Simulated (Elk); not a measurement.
# Collinear magnetic orders of BaCoSO with Elk, part 2 of 2

Does BaCoSO prefer parallel or opposed moments, or none?

Elk 11.2.3 (patched build); PBE with U = 3.50 eV on Co d; all-electron APW+lo, Dirac cores, scalar-relativistic bands.

So far. Step 2 (Run 1 (ferro ++)): After 29 cycles the largest moment stands at 2.55 μB.

## 3. Start 2: antiferro +-

Reversing part of the moments tests the sign of the couplings between them.

The input, elk.in:

```
tasks
  0

xctype
  20

rgkmax
  7.0

nempty
  8

swidth
  0.001837

reducebf
  0.6

epsengy
  1e-05

maxscl
  100

lmaxi
  3

spinpol
  .true.

sppath
  './'

avec
  3.81291929892 -12.20176694492 0.00000000000
  3.81291929892 12.20176694492 0.00000000000
  0.00000000000 0.00000000000 11.67764573507

atoms
  4
  'Ba.in'
  2
  0.6136220000 0.3863780000 0.2500000000   0.000000 0.000000 0.000000
  0.3863780000 0.6136220000 0.7500000000   0.000000 0.000000 0.000000
  'Co.in'
  2
  0.9056390000 0.0943610000 0.2500000000   0.000000 0.000000 -0.300000
  0.0943610000 0.9056390000 0.7500000000   0.000000 0.000000 0.300000
  'S.in'
  2
  0.3095670000 0.6904330000 0.2500000000   0.000000 0.000000 0.000000
  0.6904330000 0.3095670000 0.7500000000   0.000000 0.000000 0.000000
  'O.in'
  2
  0.0000000000 0.0000000000 0.5000000000   0.000000 0.000000 0.000000
  0.0000000000 0.0000000000 0.0000000000   0.000000 0.000000 0.000000

ngridk
  6 6 4

dft+u
  1 1
  2 2 0.128623 0.000000
```

Run with:

```bash
> OMP_NUM_THREADS=8 elk
```

Numbers of over 12 decimals in the logs are rounded to 6 here.

The log of the run:

```text
Warning(init1): few empty states an atom for a second variation :    8.000000000
 they are its basis, with spin, DFT+U, afieldc (12 by default), in Hartree-Fock and RDMFT; 30 and more for pressures
Warning(gndstate): core states of species 2 leak from the muffin-tin :   0.2178494531E-02
Warning(gndstate): forces or DFT+U at lmaxo under 8 : 6
  [figures from our tests cut]: type lmaxo 8 and lmaxapw 10

--- INFO.OUT ---
┌─────────────────────────┐
│ Elk code version 11.2.3 │
└─────────────────────────┘

All units are atomic (Hartree, Bohr, etc.)

┌─────────────────────────────────────────────────┐
│ Ground-state run starting from atomic densities │
└─────────────────────────────────────────────────┘

Lattice vectors :
   3.812919299      -12.20176694       0.000000000
   3.812919299       12.20176694       0.000000000
   0.000000000       0.000000000       11.67764574

Species : 1 (Ba)
 parameters loaded from : Ba.in
 name : barium
 nuclear charge    :   -56.00000000
 electronic charge :    56.00000000
 atomic mass :    250331.8071
 muffin-tin radius :    2.800000000
 number of radial points in muffin-tin :   1393
 inner part over the whole radius :   0.9950032293E-02
 number on inner part of muffin-tin    :    996
 approximate nuclear radius :   0.9171481901E-04
 number of mesh points to nuclear radius :    504
 atomic positions (lattice), magnetic fields (Cartesian) :
  1 :   0.11362200  0.38637800  0.25000000    0.00000000  0.00000000  0.00000000
  2 :  -0.11362200 -0.38637800 -0.25000000    0.00000000  0.00000000  0.00000000

Species : 2 (Co)
 parameters loaded from : Co.in
 name : cobalt
 nuclear charge    :   -27.00000000
 electronic charge :    27.00000000
 atomic mass :    107428.6517
 muffin-tin radius :    2.096158236
 number of radial points in muffin-tin :    993
 inner part over the whole radius :   0.9927323914E-02
 number on inner part of muffin-tin    :    698
 approximate nuclear radius :   0.7243775530E-04
 number of mesh points to nuclear radius :    336
 atomic positions (lattice), magnetic fields (Cartesian) :
  1 :   0.40563900  0.09436100  0.25000000    0.00000000  0.00000000 -0.30000000
  2 :  -0.40563900 -0.09436100 -0.25000000    0.00000000  0.00000000  0.30000000

Species : 3 (S)
 parameters loaded from : S.in
 name : sulphur
 nuclear charge    :   -16.00000000
 electronic charge :    16.00000000
 atomic mass :    58450.91931
 muffin-tin radius :    2.200000000
 number of radial points in muffin-tin :    793
 inner part over the whole radius :   0.9890556315E-02
 number on inner part of muffin-tin    :    554
 approximate nuclear radius :   0.6195814986E-04
 number of mesh points to nuclear radius :    251
 atomic positions (lattice), magnetic fields (Cartesian) :
  1 :  -0.19043300 -0.30956700  0.25000000    0.00000000  0.00000000  0.00000000
  2 :   0.19043300  0.30956700 -0.25000000    0.00000000  0.00000000  0.00000000

Species : 4 (O)
 parameters loaded from : O.in
 name : oxygen
 nuclear charge    :   -8.000000000
 electronic charge :    8.000000000
 atomic mass :    29165.12205
 muffin-tin radius :    1.572118677
 number of radial points in muffin-tin :    593
 inner part over the whole radius :   0.9888259888E-02
 number on inner part of muffin-tin    :    406
 approximate nuclear radius :   0.5115538663E-04
 number of mesh points to nuclear radius :    174
 atomic positions (lattice), magnetic fields (Cartesian) :
  1 :   0.50000000  0.00000000  0.50000000    0.00000000  0.00000000  0.00000000
  2 :   0.50000000  0.00000000  0.00000000    0.00000000  0.00000000  0.00000000

Total number of atoms per unit cell :    8
Total muffin-tin volume :    382.8206370
 ratio of muffin-tin to unit cell volume :   0.3523138456

Spin treatment :
 spin-polarised
 global magnetic field (Cartesian) :    0.000000000       0.000000000       0.000000000
 collinear magnetisation in z-direction

Number of Bravais lattice symmetries :    8
Number of crystal symmetries         :    8
Crystal has inversion symmetry
Real symmetric eigensolver will be used

k-point grid :      6     6     4
k-point offset :    0.000000000       0.000000000       0.000000000
k-point set is reduced with full crystal symmetry group
Total number of k-points :       39

Muffin-tin radius times maximum |G+k| :    7.000000000
 using average radius
Maximum |G+k| for APW functions       :    3.230169073
Maximum (1/2)|G+k|²                   :    5.216996120
Maximum |G| for potential and density :    12.00000000
Constant for pseudocharge density :    8
 order of it for each species :   15  15  15  15
 order of it for pair densities of each species (exact exchange by exxq0 0: 15) :   15   9  10   4
Radial integration step length :    1

G-vector grid sizes :     49    49    45
Number of G-vectors :    31721

Maximum angular momentum used for
 APW functions            :    8
 outer part of muffin-tin :    6
 inner part of muffin-tin :    3

Number of empty states         :     64
Total number of valence states :    224
Total number of core states    :    120

Third-order local-orbitals added for an l without core states : T
Total number of local-orbitals :    106

Exchange-correlation functional :     20     0     0
 Perdew-Burke-Ernzerhof, Phys. Rev. Lett. 77, 3865 (1996)
 gradient requirement :    1
 generalised gradient approximation (GGA)

DFT+U calculation
 fully localised limit (FLL)
 see Phys. Rev. B 52, R5467 (1995)
 species : 2 (Co), l = 2, U =   0.12862300, J =   0.00000000

Smearing type :    3
 Fermi-Dirac
Smearing width :   0.1837000000E-02
Effective electronic temperature (K) :    580.0787206

Mixing type :    3
 Broyden mixing, J. Phys. A: Math. Gen. 17, L317 (1984)

Kohn-Sham potential initialised from atomic data

┌──────────────────────────────┐
│ Self-consistent loop started │
└──────────────────────────────┘

┌─────────────────┐
│ Loop number : 1 │
└─────────────────┘

Energies :
 Fermi                       :     0.93803361591946E-01
 sum of occupied eigenvalues :     -12176.001525000
 electron kinetic            :      21157.423112740
 core electron kinetic       :      20297.990469571
 Coulomb                     :     -40589.234846504
 Coulomb potential           :     -32546.406089825
 nuclear-nuclear             :     -1974.6926597214
 electron-nuclear            :     -44718.321524871
 Hartree                     :      6103.7793380884
 Madelung                    :     -24316.031801591
 xc potential                :     -786.74957326736
 xc effective B-field        :    -0.251663
 external B-field            :      0.000000
 exchange                    :     -574.67882541665
 correlation                 :     -10.413811559828
 DFT+U                       :     0.686108
 electron entropic           :    -0.20465106726541E-02
 total energy                :     -20016.220309202
 (external B-field energy excluded from total)

Density of states at Fermi energy :    186.9559996
 (states/Hartree/unit cell)

Estimated indirect band gap :   0.1212909034E-02
 from k-point 23 to k-point 5
Estimated direct band gap   :   0.1605765843E-02
 at k-point 23

Charges :
 core                        :    120.0000000
 valence                     :    94.00000000
 interstitial                :    12.44930487
 muffin-tins (core leakage)
  species : 1 (Ba)
   atom 1                    :    53.53311859     (  0.5120093967E-05)
   atom 2                    :    53.53311859     (  0.5120093967E-05)
  species : 2 (Co)
   atom 1                    :    25.22074064     (  0.2195562861E-02)
   atom 2                    :    25.22074064     (  0.2195562861E-02)
  species : 3 (S)
   atom 1                    :    14.52871007     (  0.6968914508E-04)
   atom 2                    :    14.52871007     (  0.6968914508E-04)
  species : 4 (O)
   atom 1                    :    7.492778275     ( -0.1179388693E-06)
   atom 2                    :    7.492778275     ( -0.1179388693E-06)
 total in muffin-tins        :    201.5506951
 total calculated charge     :    213.9946057
 total charge                :    214.0000000
 error                       :   0.5394273930E-02

Moments :
 interstitial                :  -0.3492733501E-16
 muffin-tins
  species : 1 (Ba)
   atom 1                    :   0.1709200531E-02
   atom 2                    :  -0.1709200531E-02
  species : 2 (Co)
   atom 1                    :    2.362986258
   atom 2                    :   -2.362986258
  species : 3 (S)
   atom 1                    :   0.1451839659
   atom 2                    :  -0.1451839659
  species : 4 (O)
   atom 1                    :  -0.1256657465E-21
   atom 2                    :  -0.1256657465E-21
 total in muffin-tins        :  -0.2513314931E-21
 total moment                :  -0.3492758634E-16

[... earlier loops left out ...]

┌──────────────────┐
│ Loop number : 29 │
└──────────────────┘

Energies :
 Fermi                       :     0.240645
 sum of occupied eigenvalues :     -12148.828510866
 electron kinetic            :      21156.141528672
 core electron kinetic       :      20296.872332204
 Coulomb                     :     -40586.922917219
 Coulomb potential           :     -32543.332316215
 nuclear-nuclear             :     -1974.6926597214
 electron-nuclear            :     -44716.236275223
 Hartree                     :      6104.0060177255
 Madelung                    :     -24315.256759112
 xc potential                :     -761.29589545101
 xc effective B-field        :    -0.341828
 external B-field            :      0.000000
 exchange                    :     -574.24552110051
 correlation                 :     -10.415991733122
 DFT+U                       :     0.765448
 electron entropic           :    -0.21323166864356E-10
 total energy                :     -20014.677453662
 (external B-field energy excluded from total)

Density of states at Fermi energy :   0.2808602065E-06
 (states/Hartree/unit cell)

Estimated indirect band gap :   0.7624191841E-01
 from k-point 4 to k-point 36
Estimated direct band gap   :   0.7721315771E-01
 at k-point 4

Charges :
 core                        :    120.0000000
 valence                     :    94.00000000
 interstitial                :    12.97260705
 muffin-tins (core leakage)
  species : 1 (Ba)
   atom 1                    :    53.67945064     (  0.5046360187E-05)
   atom 2                    :    53.67945064     (  0.5046360187E-05)
  species : 2 (Co)
   atom 1                    :    25.26344347     (  0.2178494531E-02)
   atom 2                    :    25.26344347     (  0.2178494531E-02)
  species : 3 (S)
   atom 1                    :    14.57799675     (  0.7036443905E-04)
   atom 2                    :    14.57799675     (  0.7036443905E-04)
  species : 4 (O)
   atom 1                    :    6.992805617     ( -0.1146937287E-06)
   atom 2                    :    6.992805617     ( -0.1146937287E-06)
 total in muffin-tins        :    201.0273929
 total calculated charge     :    213.9946624
 total charge                :    214.0000000
 error                       :   0.5337597904E-02

Moments :
 interstitial                :  -0.5175498530E-18
 muffin-tins
  species : 1 (Ba)
   atom 1                    :   0.4107554645E-02
   atom 2                    :  -0.4107554645E-02
  species : 2 (Co)
   atom 1                    :    2.485561809
   atom 2                    :   -2.485561809
  species : 3 (S)
   atom 1                    :   0.5475156184E-01
   atom 2                    :  -0.5475156184E-01
  species : 4 (O)
   atom 1                    :  -0.2503562846E-21
   atom 2                    :  -0.2503562846E-21
 total in muffin-tins        :  -0.5007125693E-21
 total moment                :  -0.5180505656E-18

┌──────────────────────────────┐
│ Self-consistent loop stopped │
└──────────────────────────────┘

Warning : core states of species 2 leak from the muffin-tin :   0.2178494531E-02

Warning : forces or DFT+U at lmaxo under 8 : 6

Wrote STATE.OUT
```

The job ended after 12 min (8 threads of Arm Neoverse V2, shared host; peak memory 1.4 GiB; 76 min of CPU time).

Spin moment in the muffin-tin sphere by atom:

```csv
atom,spin moment in the muffin-tin sphere (μB)
Ba1,0.00
Ba2,0.00
Co3,2.49
Co4,-2.49
S5,0.05
S6,-0.05
O7,0.00
O8,0.00
```

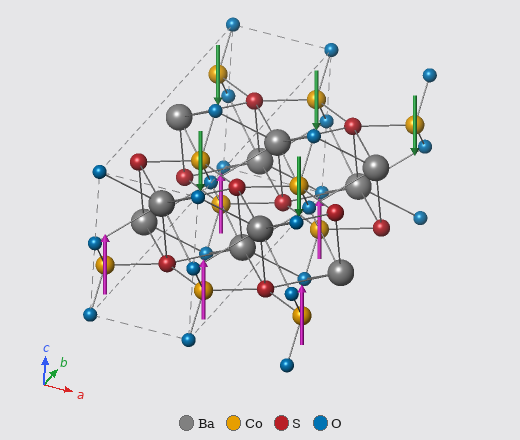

Spin moment in the muffin-tin sphere as arrows, the longest 2.49 μB. Up and down stand for the sign. Arrows give size and sign along the axis of quantisation, drawn up and down the page. The two directions have two colours. 2×1×1 conventional cells are drawn. Some periodic images of atoms are drawn too.

This step gave:

```
density of states at the Fermi level : 1.03e-8 states/eV/cell
moment between the spheres           : 0 μB
magnetization                        : 0 μB
final state                          : antiferromagnetic
```

It lies 66.9 meV a seeded atom under the first start, and its largest moment is 2.49 μB against 2.55 μB.

## 4. Run 3 (no spin polarisation)

A run without seeds gives the energy of the state without moments.

elk.in, as its differences from that of step 3:

```diff
@@ -15,5 +15,2 @@
 
-reducebf
-  0.6
-
 epsengy
@@ -26,5 +23,2 @@
   3
-
-spinpol
-  .true.
 
@@ -46,4 +40,4 @@
   2
-  0.9056390000 0.0943610000 0.2500000000   0.000000 0.000000 -0.300000
-  0.0943610000 0.9056390000 0.7500000000   0.000000 0.000000 0.300000
+  0.9056390000 0.0943610000 0.2500000000   0.000000 0.000000 0.000000
+  0.0943610000 0.9056390000 0.7500000000   0.000000 0.000000 0.000000
   'S.in'
```

Run with:

```bash
> OMP_NUM_THREADS=8 elk
```

The log of the run:

```text
Warning(init1): few empty states an atom for a second variation :    8.000000000
 they are its basis, with spin, DFT+U, afieldc (12 by default), in Hartree-Fock and RDMFT; 30 and more for pressures
Warning(gndstate): failed to reach self-consistency after 100 loops
Warning(gndstate): core states of species 2 leak from the muffin-tin :   0.2224155754E-02
Warning(gndstate): forces or DFT+U at lmaxo under 8 : 6
  [figures from our tests cut]: type lmaxo 8 and lmaxapw 10

--- INFO.OUT ---
┌─────────────────────────┐
[...]
atom 2                    :    14.49696726     (  0.6967949161E-04)
  species : 4 (O)
   atom 1                    :    6.940512822     ( -0.1154763996E-06)
   atom 2                    :    6.940512822     ( -0.1154763996E-06)
 total in muffin-tins        :    201.0632758
 total calculated charge     :    213.9946270
 total charge                :    214.0000000
[...]
┌──────────────────────────────┐
│ Self-consistent loop stopped │
└──────────────────────────────┘

Warning : core states of species 2 leak from the muffin-tin :   0.2224155754E-02

Warning : forces or DFT+U at lmaxo under 8 : 6

Wrote STATE.OUT

[key lines of the parts left out:]
total energy                :     -20014.484088979
```

Elapsed: 12 min, on 8 threads; peak memory 1.1 GiB.

No converged result was reached; the numbers in the log don't describe the system.

The energy still jumps by eV from cycle to cycle: the cycles are not settling, and other mixing or another start is needed.

After 100 loops the RMS change of the potential stands at 1e-02 Ha, and it does not fall steadily.

## 5. The states side by side

These are free energies at a smearing of 0.05 eV, so its entropy term is in the differences. They are divided by the number of seeded atoms, so that cells of unlike size compare.

Orders:

```csv
start,final state,typed order kept,energy over the lowest (meV a seeded atom),largest sphere moment (μB),net moment (μB a primitive cell),DOS at the Fermi level (states/eV a primitive cell),mesh matched,CPU time (s)
ferro ++,ferromagnetic,yes,66.94,2.553,6,0,yes,4512
antiferro +-,antiferromagnetic,yes,0,2.486,0,0,yes,4542
```

## 6. Outcome

```
lowest state found  : antiferromagnetic (typed antiferro +-)
largest site moment : 2.49 μB
next state          : ferromagnetic, 66.9 meV a seeded atom higher
```

The lowest state found is antiferromagnetic, reached from the start antiferro +-, with moments up to 2.49 μB. The next state costs 67 meV a seeded atom. 1 start gave no converged result and is missing from the ranking; the run without spin is the one. Only 3 starts are shown; other collinear patterns, canted and longer-period orders are not. Computed site moments are spin alone, inside the muffin-tin sphere; measured ones also hold the orbital part and what lies outside the sphere, and fluctuations can lower them. With a GGA and lmaxo under 10 this build's totals carry angular errors that reach some ten meV an atom in oxides, so smaller differences are in doubt. Under a U a part-filled d shell can order its orbitals; no such lower state was searched for, and the cell's symmetry can forbid it.

Computed beside measured:

| quantity | measured | PBE with U = 3.50 eV on Co d |
| --- | --- | --- |
| moment (Co) (μB) | 2.75 | 2.49 (-9.6 %) |

Measured values from arxiv:1911.03076 (2019).

How well it matches: The moment is off by -9.6 %. No cell relaxation is part of this session.

[Logs and program files are shortened in this print: banners, set-up blocks, solver, clock and traceback lines can be left out without a mark of their own.]

[Logs are printed without paths, hosts, clocks, repeated set-up lines and the standing remarks that a program may print on its own settings, such as how far it seeks lower states.]

[Hosts, paths, dates, database ids (printed as entryN), source tags and the programs' standing remarks are cut or masked in the printed files.]

[Where a cell is said to come from a database of computed structures, the database is the Materials Project.]
